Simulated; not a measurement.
# CH₂BNOS: single points with varied inputs

How do the results and run time of CH₂BNOS respond when the settings are drawn wide?

The runs use an electronic-structure code, Gaussian basis; the settings change from run to run.

## 1. The relaxed structure

An earlier PBE0-D4 in a triple-zeta def2 set relaxation fixed the geometry.

SMILES `SB1N=CO1`, 7 atoms, charge 0, spin multiplicity 1.

Atoms are counted from 1 here; the program's logs count them from 0.

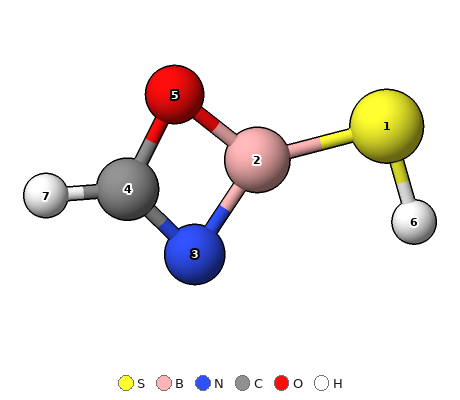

The structure; sulfur yellow, boron pink, nitrogen blue, carbon grey, oxygen red, hydrogen white; atoms are numbered from 1 in the order of the file.

## 2. PBE-QIDH/6-31++G**

Options: density fitting with def2-universal-jkfit, high accuracy.

Contents of in.yaml:

```yaml
crystal:
  periodic: [false, false, false]
  atoms:
    - {symbol: S, position_ang: [-1.775935, 1.210733, 0.373110]}
    - {symbol: B, position_ang: [-0.325408, 0.216943, 0.171324]}
    - {symbol: N, position_ang: [0.472456, -0.320510, -0.966786]}
    - {symbol: C, position_ang: [1.126012, -0.775755, 0.029710]}
    - {symbol: O, position_ang: [0.497300, -0.355104, 1.198126]}
    - {symbol: H, position_ang: [-1.957865, 1.346159, -0.951852]}
    - {symbol: H, position_ang: [2.024542, -1.390467, 0.100767]}
basis:
  gaussian: {orbitals: "6-31++G**", fitting: {mean_field: def2-universal-jkfit}}
hamiltonian: {xc: {name: PBE-QIDH}}
accuracy: high
output: {forces: true}
```

Command:

```sh
> dft run in.yaml --threads 2 --pin off --events-out ev --progress --plain --max-ram 4352MiB
```

The program printed:

```text
Functional definition: PBE-QIDH
  name "PBE-QIDH"
  cite "Brémond, Sancho-García, Pérez-Jiménez & Adamo, J. Chem. Phys. 141, 031101 (2014) doi:10.1063/1.4890314"
  cite "Perdew, Burke & Ernzerhof, Phys. Rev. Lett. 77, 3865 (1996) doi:10.1103/PhysRevLett.77.3865"
  parameter a = 3^(-1/3)
  parameter c = 1/3
  exchange = (1 - a)*pbe_x + a*exact_x
  correlation = (1 - c)*pbe_c + c*(mp2_os + mp2_ss)
468 factors; integrals over basis functions are off by at most 3.1e-1 eV
mean field evaluation 1: about -16092.6075 eV, gradient 4.5e1 eV
mean field evaluation 2: about -16092.6060 eV, gradient 4.5e1 eV
mean field evaluation 4: about -16096.8663 eV, gradient 3.9e0 eV
mean field evaluation 8: about -16096.9124 eV, gradient 6.4e-2 eV
mean field evaluation 16: about -16096.9125 eV, gradient 2.0e-5 eV
mean field -16096.91251393 eV, -591.5506240079 hartree, gradient 1.3e-8 eV, S^2 0.000000; 0 other end points of the search recorded, 0 dependent functions left out
9 core orbitals not correlated: weight in the atoms' cores, before any rotation towards them, 1.000 or more for the frozen orbitals, at most 0.000 for the correlated occupied ones
reference -16096.91251605 eV, -591.5506240857 hartree; 13, 13 occupied and 89, 89 virtual orbitals, 468 factors
second order -21.02252557 eV of doubles, -0.00000000 eV of singles
the calculation of the forces begins
Total energy: -16103.92002458 eV, -591.8081452741 hartree
Atom 0 at    -1.775935     1.210733     0.373110 Å, force     0.025567    -0.015360    -0.304696 eV/Å
Atom 1 at    -0.325408     0.216943     0.171324 Å, force    -0.011702     0.008665     0.037672 eV/Å
Atom 2 at     0.472456    -0.320510    -0.966786 Å, force    -0.216951     0.149090    -0.180256 eV/Å
Atom 3 at     1.126012    -0.775755     0.029710 Å, force     0.419500    -0.286676     0.219169 eV/Å
Atom 4 at     0.497300    -0.355104     1.198126 Å, force    -0.060552     0.040883    -0.029973 eV/Å
Atom 5 at    -1.957865     1.346159    -0.951852 Å, force     0.018268    -0.014809     0.270144 eV/Å
Atom 6 at     2.024542    -1.390467     0.100767 Å, force    -0.174129     0.118207    -0.012060 eV/Å
Dipole moment:     0.015492    -0.010037    -0.029636 e Å
```

It took 14 s on 2 threads of Arm Neoverse V1, shared host.

Largest force 0.553 eV/Å, dipole 0.17 D.

## 3. LC-wPBE/pcseg-2

Set apart from the defaults: multiplicity 3, atoms shaken by 0.08 Å.

Contents of in.yaml:

```yaml
crystal:
  periodic: [false, false, false]
  atoms:
    - {symbol: S, position_ang: [-1.732007, 1.160857, 0.279812]}
    - {symbol: B, position_ang: [-0.314098, 0.083799, 0.182980]}
    - {symbol: N, position_ang: [0.391846, -0.399230, -0.990623]}
    - {symbol: C, position_ang: [1.193483, -0.776231, -0.026800]}
    - {symbol: O, position_ang: [0.520365, -0.442489, 1.295957]}
    - {symbol: H, position_ang: [-2.033436, 1.313280, -0.902470]}
    - {symbol: H, position_ang: [1.997025, -1.336934, 0.088494]}
basis:
  gaussian: {orbitals: pcseg-2}
magnetization: {spin_polarized: true, initial_magnetization: 2}
hamiltonian: {xc: {name: LC-wPBE}}
output: {forces: true}
```

Same command.

The program printed:

```text
Functional definition: LC-wPBE
  name "LC-wPBE"
  cite "Vydrov & Scuseria, J. Chem. Phys. 125, 234109 (2006) doi:10.1063/1.2409292"
  cite "Heyd & Scuseria, J. Chem. Phys. 120, 7274 (2004) doi:10.1063/1.1668634"
  cite "Ernzerhof & Perdew, J. Chem. Phys. 109, 3313 (1998) doi:10.1063/1.476928"
  cite "Perdew, Burke & Ernzerhof, Phys. Rev. Lett. 77, 3865 (1996) doi:10.1103/PhysRevLett.77.3865"
  parent pbe
  parameter omega = 0.4/bohr
  exchange = pbe_x_sr(omega) + exact_x_lr(omega)
  correlation = pbe_c
998 factors; their error is unknown
275 factors; integrals over basis functions are off by at most 3.6e-5 eV
mean field evaluation 1: about -16098.5230 eV, gradient 4.6e1 eV
mean field evaluation 2: about -16085.7465 eV, gradient 7.3e1 eV
mean field evaluation 4: about -16108.9896 eV, gradient 5.7e0 eV
mean field evaluation 8: about -16109.5111 eV, gradient 2.7e0 eV
mean field evaluation 16: about -16109.8763 eV, gradient 1.7e-4 eV
mean field -16109.87631919 eV, -592.0270350638 hartree, gradient 1.6e-5 eV, S^2 2.013315; 2 other end points of the search recorded, 0 dependent functions left out
the calculation of the forces begins
reference -16109.87631920 eV, -592.0270350641 hartree; 23, 21 occupied and 159, 161 virtual orbitals, 998 factors
Total energy: -16109.87631920 eV, -592.0270350641 hartree
Atom 0 at    -1.732007     1.160857     0.279812 Å, force     0.617897    -0.268006     4.598290 eV/Å
Atom 1 at    -0.314098     0.083799     0.182980 Å, force    -1.117475     0.842753     0.762347 eV/Å
Atom 2 at     0.391846    -0.399230    -0.990623 Å, force    -4.036993     1.568921    -2.137432 eV/Å
Atom 3 at     1.193483    -0.776231    -0.026800 Å, force     2.405848    -0.032673     6.114574 eV/Å
Atom 4 at     0.520365    -0.442489     1.295957 Å, force    -0.835141     0.379430    -5.619998 eV/Å
Atom 5 at    -2.033436     1.313280    -0.902470 Å, force    -0.530868     0.157292    -3.895804 eV/Å
Atom 6 at     1.997025    -1.336934     0.088494 Å, force     3.496732    -2.647716     0.178022 eV/Å
Dipole moment:     0.021930    -0.011215    -0.127689 e Å
```

Wall time 14 s (2 threads of Arm Neoverse V1, shared host); peak memory 0.49 GiB.

Largest force 6.571 eV/Å, dipole 0.62 D, ⟨S²⟩ 2.013.

## 4. RPA/cc-pVTZ-DK

Set apart from the defaults: unrestricted orbitals, correlated electrons set to all, the search for lower states set to full.

Contents of in.yaml:

```yaml
crystal:
  periodic: [false, false, false]
  atoms:
    - {symbol: S, position_ang: [-1.775935, 1.210733, 0.373110]}
    - {symbol: B, position_ang: [-0.325408, 0.216943, 0.171324]}
    - {symbol: N, position_ang: [0.472456, -0.320510, -0.966786]}
    - {symbol: C, position_ang: [1.126012, -0.775755, 0.029710]}
    - {symbol: O, position_ang: [0.497300, -0.355104, 1.198126]}
    - {symbol: H, position_ang: [-1.957865, 1.346159, -0.951852]}
    - {symbol: H, position_ang: [2.024542, -1.390467, 0.100767]}
basis:
  gaussian: {orbitals: cc-pVTZ-DK}
magnetization: {spin_polarized: true, initial_magnetization: 0}
hamiltonian: {xc: {name: r2SCAN}}
correlation: {method: rpa, electrons: all}
scf: {lower_state_search: full}
```

The command is unchanged.

The program printed:

```text
Functional definition: r2SCAN
  name "r2SCAN"
  cite "Furness, Kaplan, Ning, Perdew & Sun, J. Phys. Chem. Lett. 11, 8208 (2020) doi:10.1021/acs.jpclett.0c02405"
  cite "Furness, Kaplan, Ning, Perdew & Sun, J. Phys. Chem. Lett. 11, 9248 (2020) doi:10.1021/acs.jpclett.0c03077"
  parent r2scan
  parameter k0 = 0.174
  parameter k1 = 0.065
  parameter a1 = 4.9479
  exchange = r2scan_x(k0 = k0, k1 = k1, a1 = a1)
  correlation = r2scan_c
1076 factors; integrals over basis functions are off by at most 1.3e-3 eV
mean field evaluation 1: about -16143.1963 eV, gradient 4.2e1 eV
mean field evaluation 2: about -16143.1926 eV, gradient 4.2e1 eV
mean field evaluation 4: about -16148.8856 eV, gradient 1.6e1 eV
mean field evaluation 8: about -16150.0365 eV, gradient 3.8e-1 eV
mean field evaluation 16: about -16150.0367 eV, gradient 7.6e-5 eV
mean field -16150.03665894 eV, -593.5029003281 hartree, gradient 2.7e-6 eV, S^2 0.000000; 0 other end points of the search recorded, 0 dependent functions left out
reference -16104.37303079 eV, -591.8247929454 hartree; 22, 22 occupied and 160, 160 virtual orbitals, 1076 factors
Total energy: -16143.14825947 eV, -593.2497563165 hartree
Relativity: scalar
```

Run time: 13 s. Hardware: 2 threads of Arm Neoverse V1, shared host; peak memory 0.56 GiB.

⟨S²⟩ 0.000.

## 5. B2PLYP/ANO-RCC-VTZP

Set apart from the defaults: atoms shaken by 0.08 Å, finite nuclei.

Contents of in.yaml:

```yaml
crystal:
  periodic: [false, false, false]
  atoms:
    - {symbol: S, position_ang: [-1.853051, 1.318023, 0.391082]}
    - {symbol: B, position_ang: [-0.326089, 0.192661, 0.094724]}
    - {symbol: N, position_ang: [0.507287, -0.419418, -1.002999]}
    - {symbol: C, position_ang: [1.156204, -0.796421, 0.046566]}
    - {symbol: O, position_ang: [0.424818, -0.376141, 1.229221]}
    - {symbol: H, position_ang: [-1.879240, 1.226318, -0.893949]}
    - {symbol: H, position_ang: [1.972260, -1.333344, 0.056385]}
basis:
  gaussian: {orbitals: ANO-RCC-VTZP, nuclear_model: gaussian}
hamiltonian: {xc: {name: B2PLYP}}
output: {forces: true}
```

The command is unchanged.

The program printed:

```text
Functional definition: B2PLYP
  name "B2PLYP"
  cite "Grimme, J. Chem. Phys. 124, 034108 (2006) doi:10.1063/1.2148954"
  cite "Becke, Phys. Rev. A 38, 3098 (1988) doi:10.1103/PhysRevA.38.3098"
  cite "Lee, Yang & Parr, Phys. Rev. B 37, 785 (1988) doi:10.1103/PhysRevB.37.785"
  parameter a = 0.53
  parameter c = 0.27
  exchange = (1 - a)*b88_x + a*exact_x
  correlation = (1 - c)*lyp_c + c*(mp2_os + mp2_ss)
1105 factors; integrals over basis functions are off by at most 1.2e-3 eV
mean field evaluation 1: about -16133.7847 eV, gradient 4.6e1 eV
mean field evaluation 2: about -16134.2658 eV, gradient 4.6e1 eV
mean field evaluation 4: about -16138.1242 eV, gradient 4.7e0 eV
mean field evaluation 8: about -16138.1898 eV, gradient 5.1e-1 eV
mean field evaluation 16: about -16138.1905 eV, gradient 5.7e-4 eV
mean field -16138.19052159 eV, -593.0675628100 hartree, gradient 3.2e-6 eV, S^2 0.000000; 0 other end points of the search recorded, 0 dependent functions left out
9 core orbitals not correlated: weight in the atoms' cores, before any rotation towards them, 1.000 or more for the frozen orbitals, at most 0.000 for the correlated occupied ones
reference -16138.19069279 eV, -593.0675691014 hartree; 13, 13 occupied and 160, 160 virtual orbitals, 1105 factors
second order -28.65835406 eV of doubles, -0.00000000 eV of singles
the calculation of the forces begins
Total energy: -16145.92844838 eV, -593.3519263748 hartree
Relativity: scalar
Atom 0 at    -1.853051     1.318023     0.391082 Å, force     2.306509    -1.572948     0.504943 eV/Å
Atom 1 at    -0.326089     0.192661     0.094724 Å, force    -1.214203     0.605241     1.959035 eV/Å
Atom 2 at     0.507287    -0.419418    -1.002999 Å, force    -0.346114     0.619805     1.102236 eV/Å
Atom 3 at     1.156204    -0.796421     0.046566 Å, force    -5.059899     2.640322    -0.274801 eV/Å
Atom 4 at     0.424818    -0.376141     1.229221 Å, force     0.622889     0.017245    -2.276584 eV/Å
Atom 5 at    -1.879240     1.226318    -0.893949 Å, force    -0.692065     0.384896    -1.773787 eV/Å
Atom 6 at     1.972260    -1.333344     0.056385 Å, force     4.382884    -2.694560     0.758959 eV/Å
Dipole moment:     0.107899    -0.049954    -0.023245 e Å
```

Run time: 30 s. Hardware: 2 threads of Arm Neoverse V1, shared host; peak memory 0.66 GiB.

Largest force 5.714 eV/Å, dipole 0.58 D.

## 6. r2SCAN50/cc-pVDZ

Set apart from the defaults: multiplicity 3, D3(BJ) with three-body dispersion, relativity set to scalar.

Contents of in.yaml:

```yaml
crystal:
  periodic: [false, false, false]
  atoms:
    - {symbol: S, position_ang: [-1.775935, 1.210733, 0.373110]}
    - {symbol: B, position_ang: [-0.325408, 0.216943, 0.171324]}
    - {symbol: N, position_ang: [0.472456, -0.320510, -0.966786]}
    - {symbol: C, position_ang: [1.126012, -0.775755, 0.029710]}
    - {symbol: O, position_ang: [0.497300, -0.355104, 1.198126]}
    - {symbol: H, position_ang: [-1.957865, 1.346159, -0.951852]}
    - {symbol: H, position_ang: [2.024542, -1.390467, 0.100767]}
basis:
  gaussian: {orbitals: cc-pVDZ}
magnetization: {spin_polarized: true, initial_magnetization: 2}
hamiltonian: {xc: {name: r2SCAN50}, dispersion: d3bjatm, pseudopotentials: {relativity: scalar}}
```

The command is unchanged.

The program printed:

```text
Functional definition: r2SCAN50
  name "r2SCAN50"
  cite "Bursch, Neugebauer, Ehlert & Grimme, J. Chem. Phys. 156, 134105 (2022) doi:10.1063/5.0086040"
  cite "Furness, Kaplan, Ning, Perdew & Sun, J. Phys. Chem. Lett. 11, 8208 (2020) doi:10.1021/acs.jpclett.0c02405"
  cite "Furness, Kaplan, Ning, Perdew & Sun, J. Phys. Chem. Lett. 11, 9248 (2020) doi:10.1021/acs.jpclett.0c03077"
  parent r2scan
  parameter a = 0.5
  parameter k0 = 0.174
  parameter k1 = 0.065
  parameter a1 = 4.9479
  exchange = (1 - a)*r2scan_x(k0 = k0, k1 = k1, a1 = a1) + a*exact_x
  correlation = r2scan_c
808 factors; integrals over basis functions are off by at most 1.4e-3 eV
mean field evaluation 1: about -16129.0037 eV, gradient 3.8e1 eV
mean field evaluation 2: about -16077.0866 eV, gradient 9.2e1 eV
mean field evaluation 4: about -16137.1021 eV, gradient 1.1e1 eV
mean field evaluation 8: about -16138.5394 eV, gradient 4.1e0 eV
mean field evaluation 16: about -16138.9199 eV, gradient 4.6e-2 eV
mean field evaluation 32: about -16138.9200 eV, gradient 2.4e-5 eV
mean field -16138.91995103 eV, -593.0943688474 hartree, gradient 2.4e-5 eV, S^2 2.017068; 2 other end points of the search recorded, 0 dependent functions left out
reference -16138.91995602 eV, -593.0943690308 hartree; 23, 21 occupied and 61, 63 virtual orbitals, 808 factors
Total energy: -16138.96926433 eV, -593.0961810777 hartree
Relativity: scalar
```

Wall time 9 s (2 threads of Arm Neoverse V1, shared host).

⟨S²⟩ 2.017.

## 7. wB97X/6-31G

Options: atoms shaken by 0.08 Å, relativity set to scalar.

Contents of in.yaml:

```yaml
crystal:
  periodic: [false, false, false]
  atoms:
    - {symbol: S, position_ang: [-1.744217, 1.275758, 0.265940]}
    - {symbol: B, position_ang: [-0.233170, 0.257719, 0.118754]}
    - {symbol: N, position_ang: [0.404714, -0.239378, -0.845449]}
    - {symbol: C, position_ang: [1.102025, -0.703393, -0.085401]}
    - {symbol: O, position_ang: [0.424561, -0.276231, 1.097048]}
    - {symbol: H, position_ang: [-2.020145, 1.399698, -0.945226]}
    - {symbol: H, position_ang: [2.040687, -1.403040, 0.106185]}
basis:
  gaussian: {orbitals: 6-31G}
hamiltonian: {xc: {name: wB97X}, pseudopotentials: {relativity: scalar}}
output: {forces: true}
```

The command is unchanged.

The program printed:

```text
Functional definition: wB97X
  name "wB97X"
  cite "Chai & Head-Gordon, J. Chem. Phys. 128, 084106 (2008) doi:10.1063/1.2834918"
  cite "Becke, J. Chem. Phys. 107, 8554 (1997) doi:10.1063/1.475007"
  parameter omega = 0.3/bohr
  parameter cx = 0.157706
  parameter cx1 = 0.726479
  parameter cx2 = 1.04760
  parameter cx3 = -5.70635
  parameter cx4 = 13.2794
  parameter css1 = -4.33879
  parameter css2 = 18.2308
  parameter css3 = -31.7430
  parameter css4 = 17.2901
  parameter cos1 = 2.37031
  parameter cos2 = -11.3995
  parameter cos3 = 6.58405
  parameter cos4 = -3.78132
  # The coefficients of nought are those of the uniform gas.
  exchange = spin_sum(e_x_unif_sr(omega)*poly(b97_u_x, 1 - cx, cx1, cx2, cx3, cx4)) + cx*exact_x_sr(omega)
      + exact_x_lr(omega)
  correlation = spin_sum(e_c_pw_same_spin*poly(b97_u_same, 1, css1, css2, css3, css4))
      + integral(e_c_pw_opposite_spin*poly(b97_u_opposite, 1, cos1, cos2, cos3, cos4))
664 factors; integrals over basis functions are off by at most 2.2e-4 eV
228 factors; integrals over basis functions are off by at most 3.0e-6 eV
mean field evaluation 1: about -16132.0458 eV, gradient 5.5e1 eV
mean field evaluation 2: about -16133.3210 eV, gradient 5.2e1 eV
mean field evaluation 4: about -16138.0993 eV, gradient 1.3e0 eV
mean field evaluation 8: about -16138.2285 eV, gradient 7.8e-2 eV
mean field evaluation 16: about -16138.2285 eV, gradient 2.1e-4 eV
mean field -16138.22853252 eV, -593.0689596859 hartree, gradient 8.3e-5 eV, S^2 0.000000; 0 other end points of the search recorded, 0 dependent functions left out
the calculation of the forces begins
reference -16138.22851217 eV, -593.0689589380 hartree; 22, 22 occupied and 31, 31 virtual orbitals, 664 factors
Total energy: -16138.22851217 eV, -593.0689589380 hartree
Relativity: scalar
Atom 0 at    -1.744217     1.275758     0.265940 Å, force     1.243500    -0.525479     3.845511 eV/Å
Atom 1 at    -0.233170     0.257719     0.118754 Å, force   -11.745252     8.263746     5.368144 eV/Å
Atom 2 at     0.404714    -0.239378    -0.845449 Å, force    -1.959721     1.202086   -23.120268 eV/Å
Atom 3 at     1.102025    -0.703393    -0.085401 Å, force    12.658861    -9.301453     9.866147 eV/Å
Atom 4 at     0.424561    -0.276231     1.097048 Å, force     2.631757    -1.721442     9.040564 eV/Å
Atom 5 at    -2.020145     1.399698    -0.945226 Å, force    -0.782932     0.387174    -3.873695 eV/Å
Atom 6 at     2.040687    -1.403040     0.106185 Å, force    -2.046213     1.695368    -1.126404 eV/Å
Dipole moment:     0.334533    -0.209068    -0.306098 e Å
```

Run time: 3.4 s. Hardware: 2 threads of Arm Neoverse V1, shared host.

Largest force 23.234 eV/Å, dipole 2.40 D.

## 8. SVWN5/cc-pVTZ

Set apart from the defaults: atoms shaken by 0.03 Å.

Contents of in.yaml:

```yaml
crystal:
  periodic: [false, false, false]
  atoms:
    - {symbol: S, position_ang: [-1.746119, 1.189213, 0.361196]}
    - {symbol: B, position_ang: [-0.317348, 0.203035, 0.197556]}
    - {symbol: N, position_ang: [0.431195, -0.346468, -0.902326]}
    - {symbol: C, position_ang: [1.089908, -0.761439, 0.041862]}
    - {symbol: O, position_ang: [0.473451, -0.351620, 1.193977]}
    - {symbol: H, position_ang: [-2.014593, 1.356633, -0.932421]}
    - {symbol: H, position_ang: [2.000273, -1.396297, 0.100052]}
basis:
  gaussian: {orbitals: cc-pVTZ}
hamiltonian: {xc: {name: SVWN5}}
output: {forces: true}
```

The command is unchanged.

The program printed:

```text
Functional definition: SVWN5
  name "SVWN5"
  cite "Dirac, Proc. Camb. Phil. Soc. 26, 376 (1930) doi:10.1017/S0305004100016108"
  cite "Slater, Phys. Rev. 81, 385 (1951) doi:10.1103/PhysRev.81.385"
  cite "Vosko, Wilk & Nusair, Can. J. Phys. 58, 1200 (1980) doi:10.1139/p80-159"
  exchange = slater_x
  correlation = vwn5_c
1106 factors; their error is unknown
mean field evaluation 1: about -16031.0715 eV, gradient 7.0e1 eV
mean field evaluation 2: about -15945.0969 eV, gradient 1.6e2 eV
mean field evaluation 4: about -16039.8739 eV, gradient 2.1e1 eV
mean field evaluation 8: about -16040.6349 eV, gradient 4.1e-1 eV
mean field evaluation 16: about -16040.5971 eV, gradient 8.7e-4 eV
mean field -16040.59713350 eV, -589.4810719490 hartree, gradient 2.1e-5 eV, S^2 0.000000; 0 other end points of the search recorded, 0 dependent functions left out
the calculation of the forces begins
reference -16040.59716430 eV, -589.4810730807 hartree; 22, 22 occupied and 160, 160 virtual orbitals, 1106 factors
Total energy: -16040.59716430 eV, -589.4810730807 hartree
Atom 0 at    -1.746119     1.189213     0.361196 Å, force    -0.456139     0.370776     1.103610 eV/Å
Atom 1 at    -0.317348     0.203035     0.197556 Å, force    -1.410625     0.780078    -0.225477 eV/Å
Atom 2 at     0.431195    -0.346468    -0.902326 Å, force    -1.159425     0.878539    -4.549926 eV/Å
Atom 3 at     1.089908    -0.761439     0.041862 Å, force     2.725349    -2.110590     1.851287 eV/Å
Atom 4 at     0.473451    -0.351620     1.193977 Å, force     0.323645    -0.026320     2.479626 eV/Å
Atom 5 at    -2.014593     1.356633    -0.932421 Å, force     0.093526    -0.071504    -0.734397 eV/Å
Atom 6 at     2.000273    -1.396297     0.100052 Å, force    -0.116331     0.179020     0.075277 eV/Å
Dipole moment:    -0.020039     0.025473    -0.007160 e Å
```

Run time: 1.7 s. Hardware: 2 threads of Arm Neoverse V1, shared host.

Largest force 4.777 eV/Å, dipole 0.16 D.

[end of part 1 of 2]
